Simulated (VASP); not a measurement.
## Fe2CoO4: pressure against volume scale, fitted and tested on a withheld row

System: Fe2CoO4, 4 Fe, 2 Co and 8 O in the cell, space group Fd-3m. From the study “Fe2CoO4: structure and properties in VASP”.

Method: SCAN, spin-polarised from a ferromagnetic start; plane waves and PAW (Fe, Co, O) (VASP 6.6.1). Settings shared by all rows: PAW datasets (Fe, Co, O), PAW release PBE 64, 4×4×4 k-mesh, ENCUT 520 eV, ISMEAR 0, SIGMA 0.05 eV, starting moments on Co, Fe and O, summing to 25.236 μB. The run is spin-polarised, with a total moment of 26.00 μB a cell. Semilocal functionals usually underestimate gaps. Only the typed magnetic starts were tried, so the magnetic ground state may differ and with it the other results. No search among competing phases was made, and a listed structure need not be the one stable at ambient conditions. All values are for a static lattice at zero temperature.

Computed values, one withheld:

```csv
volume scale,pressure (GPa)
0.94,14.29
0.96,8.95
0.98,4.22
1,0.00
1.02,-3.81
1.04,-7.29
1.06,?
```

Fit the rows given and predict the pressure at volume scale = 1.06.

**Law.** The bulk modulus is B = −dP/d ln V, and it changes with volume, so the pressure is fitted as a parabola in u = ln(V/1). In symbols, P = c0 + c1 u + c2 u², with pressure in GPa.

**Fit.** Least squares on 6 rows gives c0 = -0.030233, c1 = -202.327 and c2 = 461.782.

```csv
volume scale,u,computed,fit,computed − fit
0.94,-0.061875,14.29,14.257,0.033
0.96,-0.040822,8.95,8.999,-0.049
0.98,-0.020203,4.22,4.246,-0.026
1,0,0.00,-0.030,0.030
1.02,0.019803,-3.81,-3.856,0.046
1.04,0.039221,-7.29,-7.255,-0.035
```

At V = 1, where u = 0, the slope gives B = −dP/d ln V = 202 GPa. The fit crosses zero pressure at u = -1.5e-4, V = 0.9999.

**Prediction.** At volume scale = 1.06, u = 0.058269, so the law predicts -10.252 GPa. The computed value is -10.40 GPa, 0.148 below the prediction (1.4 % of it). The row lies beyond the fitted rows, so this is an extrapolation. The miss is 4 times the rms residual of the fit, 0.037.

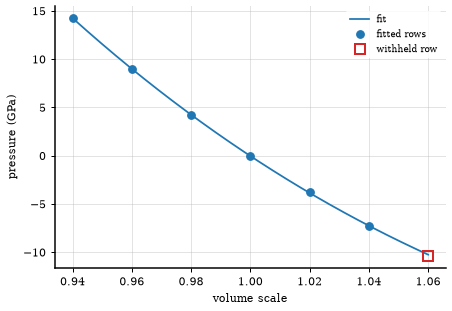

The rows, the fitted law and the withheld row.

Measured cost of this study's runs, whether or not they are used above (VASP, SCF, SCAN, spin-polarised, Fe2CoO4, 14 atoms, k-mesh 4×4×4, cutoff 520 eV): 7 runs, 2.7 to 4.3 min each, on 8 MPI ranks of Intel Xeon Platinum 8488C (Sapphire Rapids), shared host.

[Lines on the potential files, build, host, timing and source positions are cut from VASP's logs without a mark.]

[Logs are printed without paths, hosts, clocks, repeated set-up lines and the standing remarks that a program may print on its own settings, such as how far it seeks lower states.]

[Hosts, paths, dates, database ids (printed as entryN), source tags and the programs' standing remarks are cut or masked in the printed files.]

[A measured line is paired with the nearest computed mode of its activity, which favours agreement.]

[In band tables of VASP the shares of atoms and orbitals are scaled to a sum of 1 inside the atoms' spheres.]
